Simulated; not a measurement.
**NH3Br (doublet): one geometry, many settings at distance N1–H4 along a hydrogen transfer = 1.708 Å**

What do other methods and options give for NH3Br (doublet) at this geometry, and how long do they take?

The runs use an electronic-structure code, Gaussian basis; the settings change from run to run.

5 further runs of the same task are left out: 5 that didn't finish.

## 1. The system

The geometry derives from fragments relaxed apart (PBE0/def2-TZVP) and kept rigid, so it is no stationary point. A hydrogen atom is moved between rigid fragments. No spin-orbit coupling is included. The filled d shell of Br may be among the frozen orbitals whatever the setting's name suggests; the logs give the count.

5 atoms, charge 0, spin multiplicity 2.

Atoms are counted from 1 here; the program's logs count them from 0.

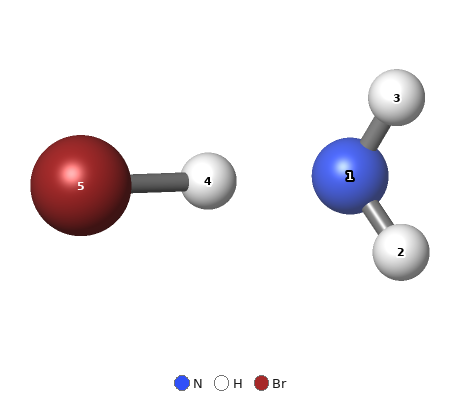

The geometry (nitrogen blue, hydrogen white, bromine red); atoms are numbered from 1 in the order of the file.

## 2. CCSD(T) on ROHF/6-31G

in.yaml reads:

```yaml
crystal:
  periodic: [false, false, false]
  atoms:
    - {symbol: N, position_ang: [-2.680690, -0.005881, -0.009153]}
    - {symbol: H, position_ang: [-2.977970, 0.961952, -0.009152]}
    - {symbol: H, position_ang: [-2.977969, -0.408181, 0.871107]}
    - {symbol: H, position_ang: [-0.972690, -0.005881, -0.009153]}
    - {symbol: Br, position_ang: [0.557310, -0.005880, -0.009153]}
basis:
  gaussian: {orbitals: 6-31G}
magnetization: {spin_polarized: false, initial_magnetization: 1}
correlation: {method: ccsd_t, electrons: outside_noble_gas}
```

The run is started by

```sh
$ dft run in.yaml --threads 1 --pin off --events-out ev --progress --plain --max-ram 2393MiB
```

Standard output:

```text
Functional definition: HF
  name "HF"
  cite "Fock, Z. Phys. 61, 126 (1930) doi:10.1007/BF01340294"
  parent pbe
  exchange = exact_x
  correlation = 0
487 factors; integrals over basis functions are off by at most 6.8e-4 eV
mean field evaluation 1: about -71514.6332 eV, gradient 1.6e1 eV
mean field evaluation 2: about -71514.6328 eV, gradient 1.6e1 eV
mean field evaluation 4: about -71515.7717 eV, gradient 2.3e0 eV
mean field evaluation 8: about -71515.7960 eV, gradient 2.9e-1 eV
mean field evaluation 16: about -71515.8000 eV, gradient 2.3e-6 eV
mean field evaluation 32: about -71515.8000 eV, gradient 6.0e-4 eV
mean field evaluation 64: about -71513.9802 eV, gradient 1.9e0 eV
mean field -71515.80002894 eV, -2628.1571759132 hartree, gradient 2.3e-6 eV, S^2 0.750000; 4 other end points of the search recorded, 0 dependent functions left out
mean field evaluation 96: about -71515.8143 eV, gradient 1.6e0 eV
15 core orbitals not correlated: weight in the atoms' cores, before any rotation towards them, 1.000 or more for the frozen orbitals, at most 0.000 for the correlated occupied ones
reference -71515.80002894 eV, -2628.1571759132 hartree; 8, 7 occupied and 21, 22 virtual orbitals, 487 factors
second order -3.71349628 eV of doubles, -0.03082496 eV of singles
cycle   1  -4.18105153 eV  change   -4.4e-1 eV  update   5.5e-2
cycle   2  -4.38111641 eV  change   -2.0e-1 eV  update   2.2e-2
cycle   3  -4.40802284 eV  change   -2.7e-2 eV  update   9.2e-3
cycle   4  -4.41168663 eV  change   -3.7e-3 eV  update   5.2e-3
cycle   5  -4.41357558 eV  change   -1.9e-3 eV  update   3.2e-3
cycle   6  -4.41412824 eV  change   -5.5e-4 eV  update   2.0e-3
cycle   7  -4.41442341 eV  change   -3.0e-4 eV  update   1.4e-3
cycle   8  -4.41485778 eV  change   -4.3e-4 eV  update   7.7e-4
cycle   9  -4.41487387 eV  change   -1.6e-5 eV  update   3.6e-4
cycle  10  -4.41490192 eV  change   -2.8e-5 eV  update   1.9e-4
cycle  11  -4.41493670 eV  change   -3.5e-5 eV  update   9.5e-5
cycle  12  -4.41494500 eV  change   -8.3e-6 eV  update   4.2e-5
cycle  13  -4.41493405 eV  change    1.1e-5 eV  update   2.1e-5
cycle  14  -4.41492725 eV  change    6.8e-6 eV  update   1.1e-5
perturbative correction -0.05535848 eV, -0.0020343864 hartree
Total energy: -71520.27031467 eV, -2628.3214558837 hartree
```

Run time: 2.6 s. Hardware: 1 thread of Arm Neoverse V1, shared host.

From the report: correlation -4.4703 eV; T1 0.016; largest double amplitude 0.04.

## 3. BCCD(T) on ROHF/STO-3G

Changes to in.yaml since step 2:

```diff
@@ -9,4 +9,4 @@
 basis:
-  gaussian: {orbitals: 6-31G}
+  gaussian: {orbitals: STO-3G, point_charges: [{charge: 0.50, position_ang: [5.122, 0.655, -0.076]}]}
 magnetization: {spin_polarized: false, initial_magnetization: 1}
-correlation: {method: ccsd_t, electrons: outside_noble_gas}
+correlation: {method: bccd_t, electrons: outside_noble_gas}
```

Launched as before.

Standard output:

```text
Functional definition: HF
  name "HF"
  cite "Fock, Z. Phys. 61, 126 (1930) doi:10.1007/BF01340294"
  parent pbe
  exchange = exact_x
  correlation = 0
275 factors; integrals over basis functions are off by at most 1.4e-5 eV
mean field evaluation 1: about -70750.4175 eV, gradient 1.0e1 eV
mean field evaluation 2: about -70750.4543 eV, gradient 1.0e1 eV
mean field evaluation 4: about -70751.3092 eV, gradient 4.2e-1 eV
mean field evaluation 8: about -70751.3093 eV, gradient 2.2e-3 eV
mean field evaluation 16: about -70748.7299 eV, gradient 4.4e0 eV
mean field evaluation 32: about -70749.0066 eV, gradient 6.8e-1 eV
mean field -70751.30932190 eV, -2600.0626606199 hartree, gradient 6.9e-6 eV, S^2 0.750000; 2 other end points of the search recorded, 0 dependent functions left out
determinant -70751.30932190 eV, -2600.0626606199 hartree, with singles and doubles -70753.23449777 eV, -2600.1334095283 hartree
determinant -70749.00635493 eV, -2599.9780281448 hartree, with singles and doubles -70750.80450231 eV, -2600.0441088421 hartree
15 core orbitals not correlated: weight in the atoms' cores, before any rotation towards them, 0.999 or more for the frozen orbitals, at most 0.000 for the correlated occupied ones
reference -70751.30932190 eV, -2600.0626606199 hartree; 8, 7 occupied and 3, 4 virtual orbitals, 275 factors
second order -1.29602522 eV of doubles, -0.03219388 eV of singles
cycle   1  -1.92682258 eV  change   -1.6e-3 eV  update   3.5e-3
cycle   2  -1.92551466 eV  change    1.3e-3 eV  update   1.8e-3
cycle   3  -1.92482707 eV  change    6.9e-4 eV  update   1.1e-3
cycle   4  -1.92489298 eV  change   -6.6e-5 eV  update   6.8e-4
cycle   5  -1.92509390 eV  change   -2.0e-4 eV  update   4.3e-4
cycle   6  -1.92515674 eV  change   -6.3e-5 eV  update   1.2e-4
cycle   7  -1.92518813 eV  change   -3.1e-5 eV  update   5.3e-5
cycle   8  -1.92520414 eV  change   -1.6e-5 eV  update   1.9e-5
cycle   9  -1.92521354 eV  change   -9.4e-6 eV  update   7.5e-6
perturbative correction -0.00728069 eV, -0.0002675605 hartree
Total energy: -70753.24181613 eV, -2600.1336784731 hartree
```

It took 0.42 s on 1 thread of Arm Neoverse V1, shared host.

From the report: correlation -1.9325 eV; largest double amplitude 0.07.

## 4. MP2 on ROHF/cc-pVDZ

Changes to in.yaml since step 3:

```diff
@@ -9,4 +9,4 @@
 basis:
-  gaussian: {orbitals: STO-3G, point_charges: [{charge: 0.50, position_ang: [5.122, 0.655, -0.076]}]}
+  gaussian: {orbitals: cc-pVDZ}
 magnetization: {spin_polarized: false, initial_magnetization: 1}
-correlation: {method: bccd_t, electrons: outside_noble_gas}
+correlation: {method: mp2, electrons: outside_noble_gas}
```

The command is unchanged.

Standard output:

```text
Functional definition: HF
  name "HF"
  cite "Fock, Z. Phys. 61, 126 (1930) doi:10.1007/BF01340294"
  parent pbe
  exchange = exact_x
  correlation = 0
583 factors; integrals over basis functions are off by at most 1.6e-3 eV
mean field evaluation 1: about -71524.7179 eV, gradient 1.6e1 eV
mean field evaluation 2: about -71524.7182 eV, gradient 1.6e1 eV
mean field evaluation 4: about -71525.8881 eV, gradient 2.3e0 eV
mean field evaluation 8: about -71525.9145 eV, gradient 1.1e-2 eV
mean field evaluation 16: about -71525.9125 eV, gradient 1.9e-1 eV
mean field -71525.91448504 eV, -2628.5288753191 hartree, gradient 5.7e-6 eV, S^2 0.750000; 2 other end points of the search recorded, 0 dependent functions left out
mean field evaluation 32: about -71524.7393 eV, gradient 1.3e1 eV
15 core orbitals not correlated: weight in the atoms' cores, before any rotation towards them, 1.000 or more for the frozen orbitals, at most 0.000 for the correlated occupied ones
reference -71525.91448504 eV, -2628.5288753191 hartree; 8, 7 occupied and 33, 34 virtual orbitals, 583 factors
second order -7.56716027 eV of doubles, -0.07520064 eV of singles
Total energy: -71533.55684595 eV, -2628.8097269025 hartree
```

Wall time 1.9 s (1 thread of Arm Neoverse V1, shared host).

## 5. MP2 on ROHF/cc-pVDZ

Changes to in.yaml since step 4:

```diff
@@ -12 +12,2 @@
 correlation: {method: mp2, electrons: outside_noble_gas}
+output: {forces: true}
```

The command is unchanged.

Standard output:

```text
Functional definition: HF
  name "HF"
  cite "Fock, Z. Phys. 61, 126 (1930) doi:10.1007/BF01340294"
  parent pbe
  exchange = exact_x
  correlation = 0
583 factors; integrals over basis functions are off by at most 1.6e-3 eV
mean field evaluation 1: about -71524.7179 eV, gradient 1.6e1 eV
mean field evaluation 2: about -71524.7182 eV, gradient 1.6e1 eV
mean field evaluation 4: about -71525.8881 eV, gradient 2.3e0 eV
mean field evaluation 8: about -71525.9145 eV, gradient 1.1e-2 eV
mean field evaluation 16: about -71525.9125 eV, gradient 1.9e-1 eV
mean field -71525.91448504 eV, -2628.5288753191 hartree, gradient 5.7e-6 eV, S^2 0.750000; 2 other end points of the search recorded, 0 dependent functions left out
mean field evaluation 32: about -71524.7393 eV, gradient 1.3e1 eV
15 core orbitals not correlated: weight in the atoms' cores, before any rotation towards them, 1.000 or more for the frozen orbitals, at most 0.000 for the correlated occupied ones
reference -71525.91448504 eV, -2628.5288753191 hartree; 8, 7 occupied and 33, 34 virtual orbitals, 583 factors
second order -7.56716027 eV of doubles, -0.07520064 eV of singles
the calculation of the forces begins
Total energy: -71533.55684595 eV, -2628.8097269025 hartree
Atom 0 at    -2.680690    -0.005881    -0.009153 Å, force     1.066789    -0.417662    -0.650096 eV/Å
Atom 1 at    -2.977970     0.961952    -0.009152 Å, force    -0.539200     0.736818     0.147644 eV/Å
Atom 2 at    -2.977969    -0.408181     0.871107 Å, force    -0.539200    -0.171989     0.731519 eV/Å
Atom 3 at    -0.972690    -0.005881    -0.009153 Å, force     1.331936    -0.221897    -0.345386 eV/Å
Atom 4 at     0.557310    -0.005880    -0.009153 Å, force    -1.320326     0.074730     0.116318 eV/Å
Dipole moment:    -0.773896     0.168607     0.262439 e Å
```

Run time: 2.7 s. Hardware: 1 thread of Arm Neoverse V1, shared host.

## 6. NEVPT4(SD)(3,4)/STO-3G

Changes to in.yaml since step 5:

```diff
@@ -9,5 +9,4 @@
 basis:
-  gaussian: {orbitals: cc-pVDZ}
+  gaussian: {orbitals: STO-3G, point_charges: [{charge: -1.00, position_ang: [4.213, -0.882, -0.143]}]}
 magnetization: {spin_polarized: false, initial_magnetization: 1}
-correlation: {method: mp2, electrons: outside_noble_gas}
-output: {forces: true}
+correlation: {method: fic_nevpt4_sd, electrons: all, active_space: {window: {electrons: 3, orbitals: 4}, states: [{multiplicity: 2, weights: [0.5, 0.5, 1]}, {multiplicity: 4, weights: [1]}], root: 1}}
```

Same command.

Standard output:

```text
Functional definition: HF
  name "HF"
  cite "Fock, Z. Phys. 61, 126 (1930) doi:10.1007/BF01340294"
  parent pbe
  exchange = exact_x
  correlation = 0
324 factors; integrals over basis functions are off by at most 6.7e-8 eV
mean field evaluation 1: about -70749.8946 eV, gradient 1.1e1 eV
mean field evaluation 2: about -70749.9348 eV, gradient 1.1e1 eV
mean field evaluation 4: about -70750.8185 eV, gradient 9.6e-1 eV
mean field evaluation 8: about -70750.8306 eV, gradient 2.3e-3 eV
mean field -70750.83055533 eV, -2600.0450662729 hartree, gradient 6.6e-6 eV, S^2 0.750000; 0 other end points of the search recorded, 0 dependent functions left out
reference -70750.83055533 eV, -2600.0450662729 hartree; 23, 22 occupied and 3, 4 virtual orbitals, 324 factors
state -70749.51698516 eV, -2599.9967934598 hartree
state -70747.01963297 eV, -2599.9050174594 hartree
state -70741.66021032 eV, -2599.7080623098 hartree
state -70749.51698516 eV, -2599.9967934598 hartree; corrected -70752.89913165 eV, -2600.1210850505 hartree
state -70747.01963297 eV, -2599.9050174594 hartree; corrected -70748.91083611 eV, -2599.9745178928 hartree
state -70741.66021032 eV, -2599.7080623098 hartree; corrected -70743.18245401 eV, -2599.7640037336 hartree
state -70742.33822122 eV, -2599.7329787508 hartree
state -70742.33822122 eV, -2599.7329787508 hartree; corrected -70743.71841790 eV, -2599.7837000433 hartree
Total energy: -70748.91083611 eV, -2599.9745178928 hartree
```

It took 1.1 s on 1 thread of Arm Neoverse V1, shared host.

From the report: 24 determinants; active occupations (of the averaged states) 1.17, 1.14, 0.69, 0.00.

(Part 1 of 2 ends here.)
